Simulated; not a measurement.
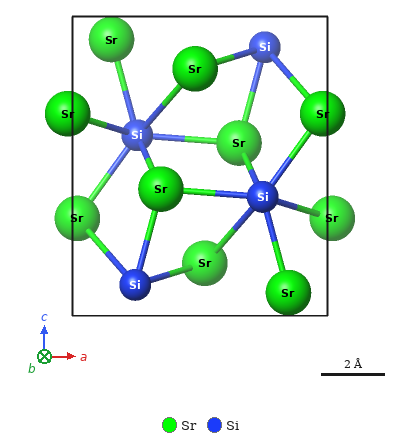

*The structure (ball-and-stick view of the cell of the calculation, along the b axis).*

# Field-gradient calculation, with input and output: Sr2Si

The run: field-gradient calculation of Sr2Si (12 atoms in the cell). Method and program: DFT, PBE, plane waves, PAW, no spin polarisation.

The structure derives from an entry of the Crystallography Open Database.

Input
```yaml
crystal:
  lattice:
    - [8.13, 0.0, 0.0]
    - [0.0, 5.16, 0.0]
    - [0.0, 0.0, 9.54]
  atoms:
    - { symbol: Sr, position: [0.847, 0.25, 0.077] }
    - { symbol: Sr, position: [0.653, 0.75, 0.577] }
    - { symbol: Sr, position: [0.347, 0.25, 0.423] }
    - { symbol: Sr, position: [0.153, 0.75, 0.923] }
    - { symbol: Sr, position: [0.981, 0.25, 0.675] }
    - { symbol: Sr, position: [0.519, 0.75, 0.175] }
    - { symbol: Sr, position: [0.481, 0.25, 0.825] }
    - { symbol: Sr, position: [0.019, 0.75, 0.325] }
    - { symbol: Si, position: [0.246, 0.25, 0.103] }
    - { symbol: Si, position: [0.254, 0.75, 0.603] }
    - { symbol: Si, position: [0.746, 0.25, 0.397] }
    - { symbol: Si, position: [0.754, 0.75, 0.897] }
kpoints:
  mp_grid: { grid: [4, 6, 3] }
scf:
  occupations: { method: fermi_dirac, width: 0.02 }
  mixing: { preconditioner: local_kerker }
hamiltonian:
  xc: pbe
  pseudopotentials: { kind: paw, frozen_core: stored }
output:
  forces: true
  stress: true
  populations: true
  efg: { quadrupole_moments_barn: { Sr: 0.305 } }
```

Run on 1 thread of AMD EPYC (Zen 4), 64 GiB of memory available, shared host.

Command:
```bash
dft run input.yaml --threads 1 --pin off --max-ram 3072MiB --backend cpu --events-out ev --progress --plain --runs-dir out
```

Output
```
Sr: output.efg is read without spin–orbit coupling, which moves field gradients at and beside such atoms by some per cent and up to a factor of two; PAW files take it under magnetization.noncollinear and magnetization.spin_orbit
Engine: dft, x86_64-unknown-linux-gnu
Pseudopotentials: kind: paw
Pseudopotential: Sr, paw, valence charge 10, recommended cutoff 420 eV (normal), Sr.paw
Pseudopotential: Si, paw, valence charge 4, recommended cutoff 420 eV (normal), Si.paw
Functional definition: PBE
  parameter kappa = 0.804
  parameter beta = 0.06672455060314922
  exchange = pbe_x(kappa = kappa, mu = beta*pi^2/3)
  correlation = pbe_c(beta = beta)
Crystal: 12 atoms, lattice volume = 400.211 Å³
Basis set: ecut = 420 eV, 7821 PW (Γ), exchange–correlation on 120×72×128 points (8 copies of the dense FFT grid, shifted against one another)
Bands: 60, of which v1, the nominal top of the filled ones, is band 48 counted from 1 (47 counted from 0)
Symmetry: 8 space group operations
Space group: Pnma (ITA 62), of the structure as read, at distance tolerance 7.4e-5 Å
k-points: 24 of 72
Non-local potential: Sr, projectors of the file, l = 0: 3, l = 1: 2, l = 2: 2
Non-local potential: Si, projectors of the file, l = 0: 2, l = 1: 2, l = 2: 2
PAW form: soft (Blöchl's): semilocal exchange-correlation on the pseudo side does not see the compensation charge
PAW one-centre angular grid: Sr, 110 points (default); XC on 64 Gauss nodes
PAW one-centre angular grid: Si, 110 points (default); XC on 64 Gauss nodes
Initial density: superposition of atomic densities (neutral atoms: chi_scale 0, normalization atom), corrected by the library's trained network
Initial wavefunctions: pseudopotential atomic-orbital guess
Functional: x = pbe(κ = 0.804, μ = 0.2195149727645171), c = pbe(β = 0.06672455060314922)
SCF iter   1: F=—  HF=-30901.445463 eV  |F-HF|=—  |Δ(HF+E_count)|=         —  Δρ=1.26e-3  dr2=8.62e-3  ethr=1.77e-3  ⟨swp⟩=14.5  Hψ=8711  notcnv=0  defer=4
SCF iter   2: F=—  HF=-30901.450788 eV  |F-HF|=—  |Δ(HF+E_count)|=   5.33e-3  Δρ=7.57e-4  dr2=3.02e-3  ethr=8.98e-6  ⟨swp⟩=3.0  Hψ=2892  notcnv=0  defer=97
SCF iter   3: F=—  HF=-30901.451603 eV  |F-HF|=—  |Δ(HF+E_count)|=   8.15e-4  Δρ=1.16e-4  dr2=6.28e-5  ethr=3.15e-6  ⟨swp⟩=2.0  Hψ=1827  notcnv=0  defer=97
SCF iter   4: F=—  HF=-30901.451718 eV  |F-HF|=—  |Δ(HF+E_count)|=   1.15e-4  Δρ=4.34e-5  dr2=7.63e-6  ethr=6.54e-8  ⟨swp⟩=2.1  Hψ=2423  notcnv=0  defer=97
SCF iter   5: F=—  HF=-30901.451718 eV  |F-HF|=—  |Δ(HF+E_count)|=   4.64e-7  Δρ=5.38e-6  dr2=1.54e-7  ethr=7.95e-9  ⟨swp⟩=2.1  Hψ=2288  notcnv=0  defer=97
SCF iter   6: F=-30901.451718 eV  HF=-30901.451718 eV  |F-HF|=4.90e-9  |Δ(HF+E_count)|=   4.98e-9  Δρ=1.95e-6  dr2=1.32e-8  ethr=1.04e-10  ⟨swp⟩=13.2  Hψ=7162  notcnv=0
SCF 1 converged in 6 iterations: F = -30901.451718 eV  dr2 = 1.32e-8
  greatest PAW one-centre occupation: 0.987 electrons in one spin orbital (limit 2), on the Sr atom at site 3 (counted from 0), in its partial waves of l = 0
```

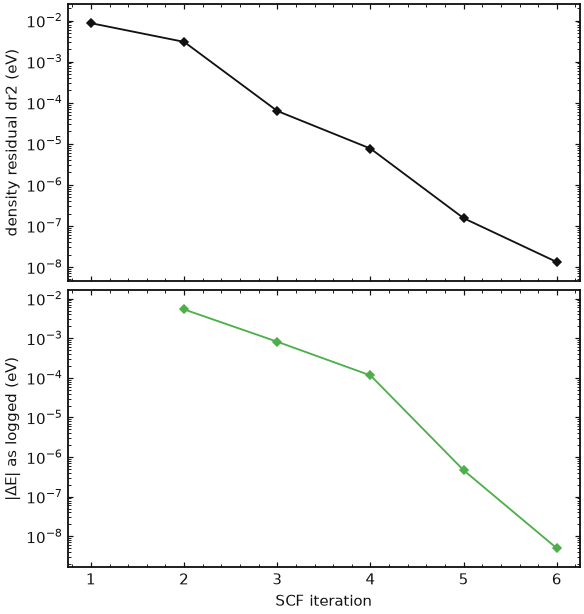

*Convergence of the self-consistent field: density residual dr2 and size of the energy change against the SCF iteration.*

The residual falls at every step.

```
SCF converged after 6 iterations
Free energy (F): -30901.451718 eV
Harris-Foulkes:  -30901.451718 eV  (|F-HF|=4.90e-9)
Internal energy: -30901.451717 eV  (E = F + TS)
E sigma→0 (E₀):  -30901.451718 eV
Entropy (-TS):   -0.000002 eV (-0.000 meV/atom)
Fermi energy:    6.821001 eV
--- Per-component energies (eV) ---
  E_band       = -839.295101
  E_kinetic    = 2109.303245
  E_local      = -5573.651901  (includes V_loc(G=0)·N_el)
  E_nonlocal   = 1719.530908
  E_hartree    = 1357.484984
  E_xc         = -1601.611277
  E_vxc        = -1475.801963  (∫ρ·V_xc dr)
  E_paw        = -23607.093186  (= ΣΔE_a)
  E_vpaw       = -333.645488  (= ΣTr[D̂ρ^β])
  E_aug_tail   = 0.000017  (compensation charges beyond the density's cutoff)
  E_ewald      = -5305.414506
  E_smearing   = -0.000002  (= −TS)
  E_closure    = -0.000000  (closes the sum)
  Σ components = -30901.451718   (vs F -30901.451718, Δ=0.00e0)
--- Forces (eV/Å), atoms counted from 1 ---
  atom   1  Sr     0.04690934    -0.00000000     0.00581861
  atom   2  Sr    -0.04690934    -0.00000000     0.00581861
  atom   3  Sr     0.04690934     0.00000000    -0.00581861
  atom   4  Sr    -0.04690934     0.00000000    -0.00581861
  atom   5  Sr    -0.00832624    -0.00000000    -0.00573513
  atom   6  Sr     0.00832624     0.00000000    -0.00573513
  atom   7  Sr    -0.00832624    -0.00000000     0.00573513
  atom   8  Sr     0.00832624     0.00000000     0.00573513
  atom   9  Si     0.00889429    -0.00000000    -0.03422699
  atom  10  Si    -0.00889429     0.00000000    -0.03422699
  atom  11  Si     0.00889429    -0.00000000     0.03422699
  atom  12  Si    -0.00889429     0.00000000     0.03422699
  max |Σ_I F_I| component: 6.94e-18 eV/Å
--- Stress (GPa, compression-positive) ---
       -0.012847       0.000000       0.000000
        0.000000      -0.062762       0.000000
        0.000000       0.000000       0.318995
  P = ⅓ Tr σ = 0.0811 GPa (0.811 kbar)
--- PAW observables at the nuclei: V_zz in 10²¹ V/m², potentials from the cell's mean, atoms counted from 1 ---
  atom   1  Sr V_zz =    +2.965663   η = 0.1463   by run symmetry: allowed   C_q = +21.8714 MHz
            electrostatic potential = -5506.959927 V   contact ρ = none
  atom   2  Sr V_zz =    +2.965663   η = 0.1463   by run symmetry: allowed   C_q = +21.8714 MHz
            electrostatic potential = -5506.959927 V   contact ρ = none
  atom   3  Sr V_zz =    +2.965663   η = 0.1463   by run symmetry: allowed   C_q = +21.8714 MHz
            electrostatic potential = -5506.959927 V   contact ρ = none
  atom   4  Sr V_zz =    +2.965663   η = 0.1463   by run symmetry: allowed   C_q = +21.8714 MHz
            electrostatic potential = -5506.959927 V   contact ρ = none
  atom   5  Sr V_zz =    +2.288203   η = 0.4959   by run symmetry: allowed   C_q = +16.8752 MHz
            electrostatic potential = -5506.380715 V   contact ρ = none
  atom   6  Sr V_zz =    +2.288203   η = 0.4959   by run symmetry: allowed   C_q = +16.8752 MHz
            electrostatic potential = -5506.380715 V   contact ρ = none
  atom   7  Sr V_zz =    +2.288203   η = 0.4959   by run symmetry: allowed   C_q = +16.8752 MHz
            electrostatic potential = -5506.380715 V   contact ρ = none
  atom   8  Sr V_zz =    +2.288203   η = 0.4959   by run symmetry: allowed   C_q = +16.8752 MHz
            electrostatic potential = -5506.380715 V   contact ρ = none
  atom   9  Si V_zz =    +0.374056   η = 0.2832   by run symmetry: allowed
            electrostatic potential = -1359.695732 V   contact ρ = none
  atom  10  Si V_zz =    +0.374056   η = 0.2832   by run symmetry: allowed
            electrostatic potential = -1359.695732 V   contact ρ = none
  atom  11  Si V_zz =    +0.374056   η = 0.2832   by run symmetry: allowed
            electrostatic potential = -1359.695732 V   contact ρ = none
  atom  12  Si V_zz =    +0.374056   η = 0.2832   by run symmetry: allowed
            electrostatic potential = -1359.695732 V   contact ρ = none
--- Band table (eV; the first three rows and the last of 24) ---
  k-point 0: bands = ["-29.0152", "-29.0091", "-29.0083", "-29.0036", "-28.5325", "-28.5310", "-28.5148", "-28.5145", "-11.1394", "-11.1039", "-11.1006", "-11.0937", "-11.0811", "-11.0699", "-11.0594", "-11.0226", "-11.0224", "-10.9974", "-10.9857", "-10.9691", "-10.6917", "-10.6618", "-10.6464", "-10.5977", "-10.5842", "-10.5830", "-10.5549", "-10.5455", "-10.5401", "-10.5257", "-10.5125", "-10.5096", "-0.0820", "0.6416", "0.6591", "0.6738", "4.5275", "4.5589", "5.1758", "5.5246", "5.7222", "5.9515", "6.0607", "6.0964", "6.1309", "6.1956", "6.6112", "6.6364", "6.9975", "7.5753", "7.8144", "8.0065", "8.0421", "8.0930", "8.4896", "8.5190", "8.9011", "8.9502", "9.0488", "9.1376"]
  k-point 1: bands = ["-29.0141", "-29.0115", "-29.0062", "-29.0043", "-28.5321", "-28.5314", "-28.5147", "-28.5145", "-11.1408", "-11.1277", "-11.1006", "-11.0980", "-11.0703", "-11.0459", "-11.0456", "-11.0435", "-11.0057", "-10.9944", "-10.9918", "-10.9784", "-10.6831", "-10.6669", "-10.6352", "-10.6116", "-10.5891", "-10.5880", "-10.5492", "-10.5465", "-10.5300", "-10.5234", "-10.5180", "-10.5155", "0.0571", "0.3791", "0.6996", "0.7301", "4.7350", "4.8123", "5.1642", "5.2515", "5.4330", "5.6247", "5.9528", "6.0528", "6.2659", "6.3685", "6.5290", "6.5711", "7.3302", "7.7984", "8.0601", "8.1147", "8.2355", "8.2438", "8.3211", "8.4389", "8.6478", "8.7699", "8.9752", "8.9977"]
  k-point 2: bands = ["-29.0144", "-29.0086", "-29.0084", "-29.0039", "-28.5312", "-28.5301", "-28.5159", "-28.5157", "-11.1348", "-11.1115", "-11.1113", "-11.0930", "-11.0915", "-11.0811", "-11.0515", "-11.0264", "-11.0140", "-11.0005", "-11.0005", "-10.9694", "-10.6917", "-10.6560", "-10.6354", "-10.6257", "-10.5864", "-10.5698", "-10.5573", "-10.5550", "-10.5234", "-10.5205", "-10.5124", "-10.5097", "0.0369", "0.6640", "0.6870", "0.6886", "4.6736", "4.6777", "5.2058", "5.5496", "5.6053", "5.8216", "5.8456", "5.9161", "6.1233", "6.1369", "6.1427", "6.5404", "7.6393", "7.7144", "7.8944", "7.9444", "8.0766", "8.2915", "8.2928", "8.5210", "8.8998", "8.9705", "9.1041", "9.2337"]
  k-point 23: bands = ["-29.0082", "-29.0082", "-29.0082", "-29.0082", "-28.5233", "-28.5233", "-28.5233", "-28.5233", "-11.1272", "-11.1272", "-11.1272", "-11.1272", "-11.0634", "-11.0634", "-11.0634", "-11.0634", "-11.0104", "-11.0104", "-11.0104", "-11.0104", "-10.6631", "-10.6631", "-10.6631", "-10.6631", "-10.5546", "-10.5546", "-10.5546", "-10.5546", "-10.5109", "-10.5109", "-10.5109", "-10.5109", "0.6878", "0.6878", "0.6878", "0.6878", "4.6398", "4.6398", "4.6398", "4.6398", "5.9834", "5.9834", "5.9834", "5.9834", "6.2496", "6.2496", "6.2496", "6.2496", "7.8612", "7.8612", "7.8612", "7.8612", "8.1241", "8.1241", "8.1241", "8.1241", "9.0725", "9.0725", "9.0725", "9.0725"]
--- Löwdin populations: 12 sites ---
  site symbol       q [e]
     0     Sr      8.6184
     1     Sr      8.6184
     2     Sr      8.6184
     3     Sr      8.6184
     4     Sr      8.6671
     5     Sr      8.6671
     6     Sr      8.6671
     7     Sr      8.6671
     8     Si      6.0733
     9     Si      6.0733
    10     Si      6.0733
    11     Si      6.0733
  spilling = 0.026713 (of n_electrons = 96.000000)
```

File populations.tsv
```
# site	symbol	l	j	q
# orbitals = lowdin
# n_electrons = 96.000000
# spilling = 0.026713
0	Sr	0_4S	-	1.969084
0	Sr	0_5S	-	0.663027
0	Sr	1_4P	-	5.986326
1	Sr	0_4S	-	1.969084
1	Sr	0_5S	-	0.663027
1	Sr	1_4P	-	5.986326
2	Sr	0_4S	-	1.969084
2	Sr	0_5S	-	0.663027
2	Sr	1_4P	-	5.986326
3	Sr	0_4S	-	1.969084
3	Sr	0_5S	-	0.663027
3	Sr	1_4P	-	5.986326
4	Sr	0_4S	-	1.975111
4	Sr	0_5S	-	0.702472
4	Sr	1_4P	-	5.989532
5	Sr	0_4S	-	1.975111
5	Sr	0_5S	-	0.702472
5	Sr	1_4P	-	5.989532
6	Sr	0_4S	-	1.975111
6	Sr	0_5S	-	0.702472
6	Sr	1_4P	-	5.989532
7	Sr	0_4S	-	1.975111
7	Sr	0_5S	-	0.702472
7	Sr	1_4P	-	5.989532
8	Si	0_3S	-	1.718850
8	Si	1_3P	-	4.354496
9	Si	0_3S	-	1.718850
9	Si	1_3P	-	4.354496
10	Si	0_3S	-	1.718850
10	Si	1_3P	-	4.354496
11	Si	0_3S	-	1.718850
11	Si	1_3P	-	4.354496
```

Key numbers

- outcome: converged
- space group (tolerance 0.01 Å): Pnma (62)
- electrons treated: 96
- free energy: −30901.4517 eV
- Fermi energy: 6.821 eV
- pressure: 0.08 GPa
- field gradient V_zz (10²¹ V/m²): Sr 2.97, Sr 2.97, Sr 2.97, Sr 2.97, Sr 2.29, Sr 2.29, Sr 2.29, Sr 2.29 (the first 8 of 12 sites)
- largest force (length of the vector), held atoms and coordinates included: 0.047 eV/Å
- wall time: 20 s
- peak memory: 0.77 GiB

Notes

Settings chosen away from the usual ones: scf.mixing.preconditioner = "local_kerker". Warnings of the run: the field gradients leave out spin–orbit coupling.
